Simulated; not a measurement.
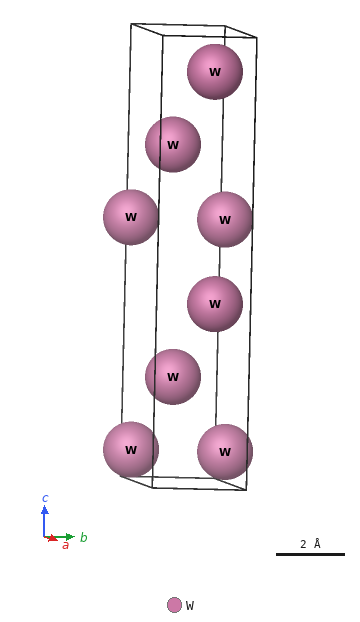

**Figure 1.** The input geometry (spheres-only view of the cell of the calculation, set on other vectors, seen slightly off an axis). An atom can appear more than once, as a periodic image.

**Single-point calculation, with input and output: W**

W (P-1, 6 atoms in the cell), computed with DFT PBE, scalar-relativistic, plane waves, PAW, PAW set soft_1, no spin polarisation.

The structure derives from an entry of the Crystallography Open Database. Figures and captions count atoms from 1; the log counts them from 0 in places.

What the program printed:
```
Engine: dft, aarch64-unknown-linux-gnu
Pseudopotentials: kind: paw
Pseudopotential: W, paw, valence charge 14, recommended cutoff 420 eV (normal), [file]
Functional definition: PBE
  parameter kappa = 0.804
  parameter beta = 0.06672455060314922
  exchange = pbe_x(kappa = kappa, mu = beta*pi^2/3)
  correlation = pbe_c(beta = beta)
Crystal: 6 atoms, lattice volume = 96.938 Å³
Basis set: ecut = 420 eV, 1899 PW (Γ), exchange–correlation on 40×40×192 points (8 copies of the dense FFT grid, shifted against one another)
Bands: 51, of which v1, the nominal top of the filled ones, is band 42 counted from 1 (41 counted from 0)
Symmetry: 2 space group operations
Space group: P-1 (ITA 2), of the structure as read, at distance tolerance 4.6e-5 Å
k-points: 434 of 867
Non-local potential: W, projectors of the file, l = 0: 3, l = 1: 2, l = 2: 2, l = 3: 1
PAW form: soft (Blöchl's): semilocal exchange-correlation on the pseudo side does not see the compensation charge
PAW one-centre angular grid: W, 590 points (default); XC on 64 Gauss nodes
Initial density: superposition of atomic densities (chi_scale 0.1, normalization cell)
Initial wavefunctions: pseudopotential atomic-orbital guess
Functional: x = pbe(κ = 0.804, μ = 0.2195149727645171), c = pbe(β = 0.06672455060314922)
SCF iter   1: F=—  HF=-62313.185247 eV  |F-HF|=—  |Δ(HF+E_count)|=         —  Δρ=5.91e-2  dr2=4.05e0  ethr=3.10e-3  ⟨swp⟩=4.2  Hψ=79682  notcnv=0
preconditioner: auto → Kerker (q_TF=auto, 2.664 Å⁻¹)  [metal: Δε(μ)=0.001 eV  Ē_g=5.082 eV  σ=0.150 eV  W_gap=0.00  n_scr=32 (ndim 8)  ℏωp=22.6 eV  f_vac=0.000  D(μ)=6.28/eV (n_scr^D=76)]
SCF iter   2: F=—  HF=-62312.428974 eV  |F-HF|=—  |Δ(HF+E_count)|=   7.56e-1  Δρ=3.54e-2  dr2=1.45e0  ethr=3.10e-3  ⟨swp⟩=2.0  Hψ=28058  notcnv=0  defer=942
SCF iter   3: F=—  HF=-62312.038716 eV  |F-HF|=—  |Δ(HF+E_count)|=   3.90e-1  Δρ=2.93e-3  dr2=4.92e-3  ethr=1.72e-3  ⟨swp⟩=2.5  Hψ=35351  notcnv=0  defer=942
SCF iter   4: F=—  HF=-62312.039625 eV  |F-HF|=—  |Δ(HF+E_count)|=   9.10e-4  Δρ=5.10e-4  dr2=2.78e-4  ethr=5.86e-6  ⟨swp⟩=2.3  Hψ=37696  notcnv=0  defer=941
SCF iter   5: F=—  HF=-62312.039614 eV  |F-HF|=—  |Δ(HF+E_count)|=   1.18e-5  Δρ=8.32e-5  dr2=6.64e-6  ethr=3.31e-7  ⟨swp⟩=2.6  Hψ=28568  notcnv=0  defer=941
SCF iter   6: F=—  HF=-62312.039611 eV  |F-HF|=—  |Δ(HF+E_count)|=   2.23e-6  Δρ=1.36e-5  dr2=2.43e-7  ethr=7.91e-9  ⟨swp⟩=2.1  Hψ=28430  notcnv=0  defer=941
SCF iter   7: F=-62312.039611 eV  HF=-62312.039611 eV  |F-HF|=3.94e-9  |Δ(HF+E_count)|=   4.13e-8  Δρ=2.59e-6  dr2=8.33e-9  ethr=1.19e-10  ⟨swp⟩=12.3  Hψ=129084  notcnv=0
SCF 1 converged in 7 iterations: F = -62312.039611 eV  dr2 = 8.33e-9
  greatest PAW one-centre occupation: 0.999 electrons in one spin orbital (limit 2), on the W atom at site 4 (counted from 0), in its partial waves of l = 0
SCF converged after 7 iterations
Free energy (F): -62312.039611 eV
Harris-Foulkes:  -62312.039611 eV  (|F-HF|=3.94e-9)
Internal energy: -62311.965682 eV  (E = F + TS)
E sigma→0 (E₀):  -62312.002646 eV
Entropy (-TS):   -0.073930 eV (-12.322 meV/atom)
Fermi energy:    21.567524 eV
--- Per-component energies (eV) ---
  E_band       = -537.762091
  E_kinetic    = 2534.895141
  E_local      = -3432.495501  (includes V_loc(G=0)·N_el)
  E_nonlocal   = -150.782495
  E_hartree    = 1437.293313
  E_xc         = -1605.974088
  E_vxc        = -1387.717413  (∫ρ·V_xc dr)
  E_paw        = -51467.984115  (= ΣΔE_a)
  E_vpaw       = -976.246810  (= ΣTr[D̂ρ^β])
  E_aug_tail   = 0.000939  (compensation charges beyond the density's cutoff)
  E_ewald      = -9626.918876
  E_smearing   = -0.073930  (= −TS)
  E_closure    = 0.000000  (closes the sum)
  Σ components = -62312.039611   (vs F -62312.039611, Δ=0.00e0)
--- Forces (eV/Å), atoms counted from 1 ---
  atom   1  W      0.13696392     2.20234468     3.70310913
  atom   2  W     -0.13696392    -2.20234468    -3.70310913
  atom   3  W      0.38830881     0.16612666    -0.03251656
  atom   4  W     -0.04855546    -0.02976311    -0.07953499
  atom   5  W      0.04855546     0.02976311     0.07953499
  atom   6  W     -0.38830881    -0.16612666     0.03251656
  max |Σ_I F_I| component: 0.00e0 eV/Å
--- Stress (GPa, compression-positive) ---
        5.025145       2.981360       0.605354
        2.981360       6.097382       7.679157
        0.605354       7.679157      15.150295
  P = ⅓ Tr σ = 8.7576 GPa (87.576 kbar)
--- Band table (eV; the first three rows and the last of 434) ---
  k-point 0: bands = ["-52.2104", "-52.0809", "-52.0754", "-51.9997", "-51.9536", "-51.9369", "-17.5281", "-16.7206", "-16.5916", "-16.1388", "-16.0200", "-15.9836", "-15.9423", "-15.8742", "-15.8627", "-15.8475", "-15.8363", "-15.7984", "-15.7933", "-15.7708", "-15.7549", "-15.7058", "-15.7026", "-15.3157", "12.3930", "13.5465", "13.6690", "15.4533", "15.5400", "15.8881", "19.3830", "19.7998", "20.3474", "20.3579", "20.4584", "20.6761", "20.7188", "20.8630", "20.9638", "21.0061", "21.1197", "21.1803", "21.2928", "21.3206", "21.3589", "21.5417", "21.7265", "22.5725", "23.1102", "23.4785", "23.9676"]
  k-point 1: bands = ["-52.2104", "-52.0837", "-52.0719", "-52.0010", "-51.9518", "-51.9379", "-17.5271", "-16.7653", "-16.5020", "-16.2288", "-16.0182", "-15.9611", "-15.9313", "-15.8714", "-15.8583", "-15.8440", "-15.8405", "-15.7975", "-15.7820", "-15.7710", "-15.7617", "-15.7058", "-15.7018", "-15.3193", "12.5123", "13.0126", "14.3307", "15.0226", "15.7246", "15.8804", "19.3901", "19.6691", "20.2161", "20.3596", "20.4903", "20.6913", "20.8850", "20.9093", "21.0228", "21.0909", "21.1404", "21.2243", "21.2579", "21.2924", "21.4147", "21.4923", "21.8367", "22.2975", "23.0830", "23.4505", "24.0162"]
  k-point 2: bands = ["-52.2071", "-52.0783", "-52.0728", "-51.9972", "-51.9517", "-51.9354", "-17.5217", "-16.7126", "-16.5876", "-16.1474", "-16.0374", "-16.0295", "-15.9441", "-15.8877", "-15.8806", "-15.8640", "-15.8513", "-15.8159", "-15.8030", "-15.7805", "-15.7682", "-15.7318", "-15.7086", "-15.3198", "12.5306", "13.6737", "13.7926", "15.5818", "15.6797", "16.0242", "19.3237", "19.7104", "20.1916", "20.2427", "20.4361", "20.5518", "20.6571", "20.8177", "20.9516", "20.9738", "21.0362", "21.2182", "21.3078", "21.4182", "21.4242", "21.5874", "21.7734", "22.3237", "23.0625", "23.3997", "23.6725"]
  k-point 433: bands = ["-52.1278", "-52.0006", "-51.9994", "-51.9203", "-51.9037", "-51.8777", "-17.3569", "-17.0067", "-16.8000", "-16.7543", "-16.6930", "-16.6568", "-16.6108", "-16.2271", "-16.1996", "-16.1627", "-16.1427", "-16.1263", "-16.0488", "-16.0444", "-15.9815", "-15.9114", "-15.8871", "-15.3488", "15.8335", "15.9283", "16.3379", "16.5603", "16.6353", "17.0328", "17.3152", "17.4367", "17.9584", "18.7821", "19.6166", "19.9905", "20.3356", "20.6943", "21.0881", "21.1423", "21.6287", "21.6592", "22.9045", "23.1276", "23.6463", "24.2660", "25.6433", "25.8848", "25.9005", "26.3606", "26.4341"]
```

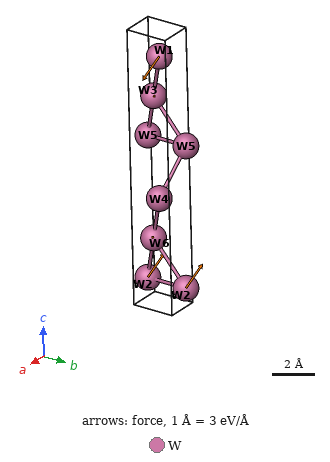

**Figure 2.** Forces on the atoms as orange arrows (ball-and-stick view of the cell of the calculation, set on other vectors, seen slightly off an axis; atoms are numbered from 1 in the order of the input); the smallest are left out. The largest act on W1, W2 (4.31 eV/Å). The geometry is not a stationary point of this energy.

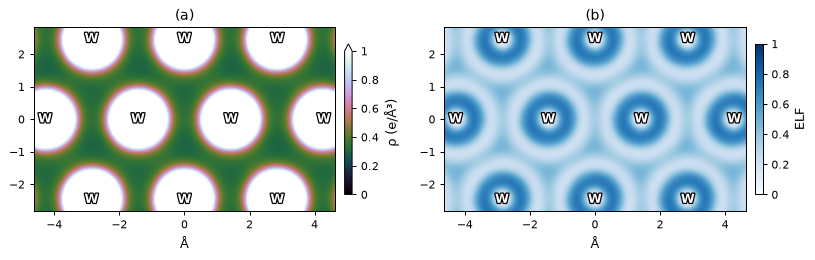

**Figure 3.** (a) valence charge density (pseudo); (b) electron localisation function on the (001) plane of the conventional cell. The section cuts through W sites. Away from the nuclei the density in this plane falls to 0.29 e/Å³ at its lowest. The strong features right at W lie inside the PAW spheres (semicore, d or f shells) and say nothing about bonding. Core electrons are frozen (PAW), so the fields are smoothed inside the atomic spheres.

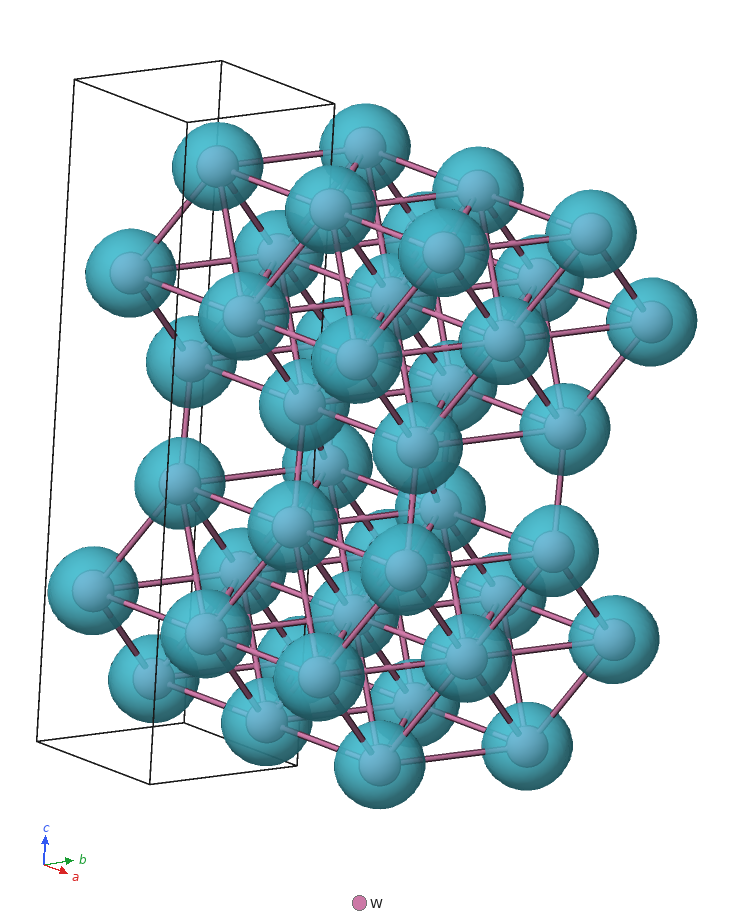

**Figure 4.** Isosurface of the valence charge density (pseudo) at 1.5 e/Å³ (cyan), seen at an oblique angle. Sticks mark near contacts. The outline is the cell set on symmetry axes. At this value the density breaks into separate islands; it holds about 55 % of the electrons treated as valence (semicore included). It is pinched off along the W–W (2.29 Å) contacts. On the grid the lowest density along these lines, outside the cores, is 0.95 e/Å³ (W–W, 2.29 Å).

This output came from the following input.

Input file:
```yaml
crystal:
  lattice:
    - [2.0185928054, -2.0185928054, 0.0]
    - [2.0185928054, 0.0, -2.0185928054]
    - [8.6028979227, 7.2571693857, 7.9300336542]
  atoms:
    - { symbol: W, position: [0.6383889516, 0.6666666667, 0.0848331451] }
    - { symbol: W, position: [-0.3111114321, 0.0, 0.9333342963] }
    - { symbol: W, position: [0.2484888749, 0.3333333333, 0.2545333753] }
    - { symbol: W, position: [0.4686887214, 0.6666666667, 0.5939338358] }
    - { symbol: W, position: [-0.1414112019, 0.0, 0.4242336056] }
    - { symbol: W, position: [0.0787886447, 0.3333333333, 0.763634066] }
basis:
  ecutwfc: 420
kpoints:
  mp_grid: { grid: [17, 17, 3] }
hamiltonian:
  xc: pbe
  pseudopotentials: { kind: paw, paw: { folder: soft_1 } }
scf:
  occupations: { method: gaussian, width: 0.15 }
output:
  forces: true
  stress: true
  eigenvalues: true
  write_density: true
  write_potential: true
  elf: true
  volumetric_format: npy
```

Run as:
```bash
dft run input.yaml --threads 2 --pin off --max-ram 4096MiB --backend cpu --events-out ev --progress --plain --runs-dir out
```

Results in brief:

```tsv
quantity	value
outcome	converged
space group (tolerance 0.01 Å)	P-1 (2)
electrons treated	84
free energy	−62312.0396 eV
Fermi energy	21.568 eV
gap on the k-point mesh	none (metallic)
pressure	8.76 GPa
largest force (length of the vector)	4.311 eV/Å
hardware	2 threads of Arm Neoverse N1, 98 GiB of memory available, shared host
wall time	2.3 min (CPU time 4.4 min)
peak memory	1.4 GiB
```

Remarks:

Spin–orbit coupling is left out, which matters for W.
